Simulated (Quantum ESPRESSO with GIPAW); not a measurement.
# Strain and the 19F shielding in BaF2 (Frankdicksonite)

GIPAW runs (PBEsol, plane-wave PAW from pslibrary 1.0.0 recipes, cutoffs 55 and 330 Ry, one 5×5×5 mesh for all shielding runs; Quantum ESPRESSO with GIPAW, a patched development version; no spin-orbit coupling, no macroscopic shape term) on BaF2 (Frankdicksonite), space group Fm-3m before straining. The cell below is strained equally along all axes, and the atoms keep their fractional coordinates.

```xyz
3
Lattice="0.0000 3.1000 3.1000 3.1000 0.0000 3.1000 3.1000 3.1000 0.0000" Properties=species:S:1:pos:R:3 pbc="T T T"
Ba    0.0000    0.0000    0.0000
F     4.6501    4.6501    4.6501
F     1.5500    1.5500    1.5500
```

The cell is an entry of the Crystallography Open Database.

The bonds are those of F (atom 2; bound to Ba4). One row is withheld.

| strain (%) | mean bond (Å) | σ_iso Ba (ppm) | σ_iso F (ppm) |
| --- | --- | --- | --- |
| -2 | 2.6310 | 5152.99 | 107.83 |
| -1.5 | 2.6445 | 5173.68 | 113.18 |
| -1 | 2.6579 | ? | ? |
| 0 | 2.6847 | 5233.24 | 128.58 |
| +0.5 | 2.6981 | 5252.16 | 133.51 |
| +1 | 2.7116 | 5270.69 | 138.35 |
| +2 | 2.7384 | 5306.49 | 147.73 |

**Task.** Fit σ_iso of F against strain, judge whether a straight line is enough, and predict the withheld row at -1 %.

1. With n = 6: Σx = 0.000, Σy = 769.18, Σx² = 11.5000, Σxy = 115.135.

2. Slope b = (nΣxy − ΣxΣy)/(nΣx² − (Σx)²) = 10.01 ppm per %, intercept a = (Σy − bΣx)/n = 128.20 ppm.

3. Residuals (run less line), in the order of the table: -0.34, +0.00, +0.38, +0.31, +0.14, -0.49 ppm. They bend in one sense; the largest is 1.2 % of the range of σ, so a line serves for most purposes and a parabola takes up the rest: σ = 128.58 + 9.973 x − 0.199 x², with residuals of 0.01 ppm or less.

4. At -1 % (inside the fitted range) the line gives 118.18 ppm and the parabola 118.41 ppm.

5. The run gives:

| strain (%) | mean bond (Å) | σ_iso Ba (ppm) | σ_iso F (ppm) |
| --- | --- | --- | --- |
| -1 | 2.6579 | 5193.98 | 118.42 |

Prediction less run: the line misses by -0.24 ppm, the parabola by -0.01 ppm. By the parabola, a strain of +1 % changes σ of F by +9.77 ppm and one of −1 % by -10.17 ppm; the mean slope is +10.01 ppm per %, or 3.7 ppm for 0.01 Å of mean bond length. The shift moves the opposite way, scaled by the slope of a reference line. Over the table σ of Ba goes from 5152.99 to 5306.49 ppm. Zero strain is the database's lattice, not this functional's rest cell, and neither cutoff nor mesh was tested for the slopes. The omitted shape term, common to all sites, changes with strain too. This build of gipaw.x prints that it is not audited and that its numbers are no references by themselves.

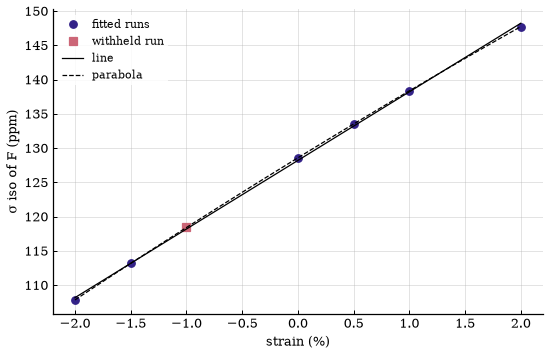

σ_iso of F against strain.

Wall times in the study that this comes from, which may hold more runs than are used here (PBEsol, BaF2, 3 atoms, k-mesh 5×5×5, cutoff 55 Ry), all on 4 MPI ranks of Arm Neoverse V1, shared host:

| program | run | runs | wall time |
| --- | --- | --- | --- |
| Quantum ESPRESSO's pw.x | SCF | 7 | 5.9 to 7.6 s each |
| Quantum ESPRESSO's gipaw.x | NMR shieldings | 7 | 36 to 39 s each |

Each time is that of one step. Some steps read the files of earlier runs, which need not all be listed here.

[Banner, clock, file and message-heading lines were taken out of the pw.x and gipaw.x logs.]

[Logs are printed without paths, hosts, clocks, repeated set-up lines and the standing remarks that a program may print on its own settings, such as how far it seeks lower states.]

[Hosts, paths, dates, database ids (printed as entryN), source tags and the programs' standing remarks are cut or masked in the printed files.]

[This study's Quantum ESPRESSO runs used a patched development version (8.0dev).]
